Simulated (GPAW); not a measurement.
# The Ti K edge of TiPd beside the emission into the same level

TiPd (space group Pm3̄m, No. 221), with a = 3.180 Å. The absorbing Ti atom has eight Pd at 2.75 Å and six Ti at 3.18 Å as nearest neighbours. The Ti K edge was computed with LDA in GPAW, from dipole transitions into the empty bands. The core level stays filled, so the final states are those of the ground state. Each line is drawn as a Gaussian of 0.94 eV full width that widens to 3.5 eV at 25 eV.

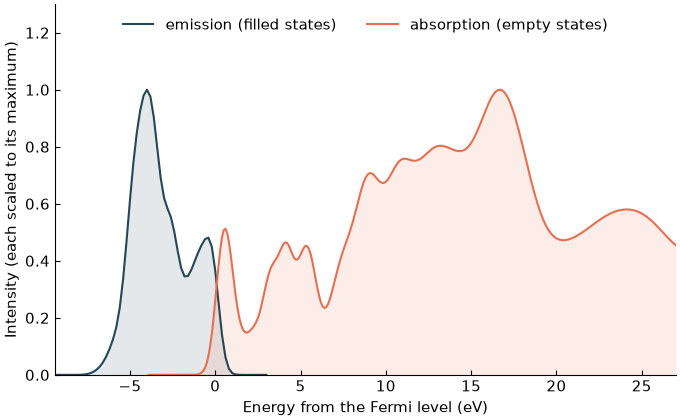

The emission is strongest 4.0 eV below the Fermi level, the absorption 16.7 eV above it. There is no gap on the mesh used, so the filled and empty parts meet. Both parts show the p character at the Ti atom: emission that of the filled bands, absorption that of the empty ones. Such bands belong to the neighbours as well. Quadrupole transitions into the 3d states, which add to the pre-edge, are left out. The missing core hole would change the absorption, in the first few eV most of all.

Measured cost of the runs behind these results (GPAW, LDA, TiPd, 2 atoms, cutoff 430 eV), all on 4 MPI ranks of Arm Neoverse V1, shared host:

| run | k-mesh | spectrum's k-mesh | empty bands | wall time |
| --- | --- | --- | --- | --- |
| SCF | 8×8×8 | – | – | 6.1 s |
| core-level spectrum | 11×11×11 | 8×8×8 | 33 | 15 s |
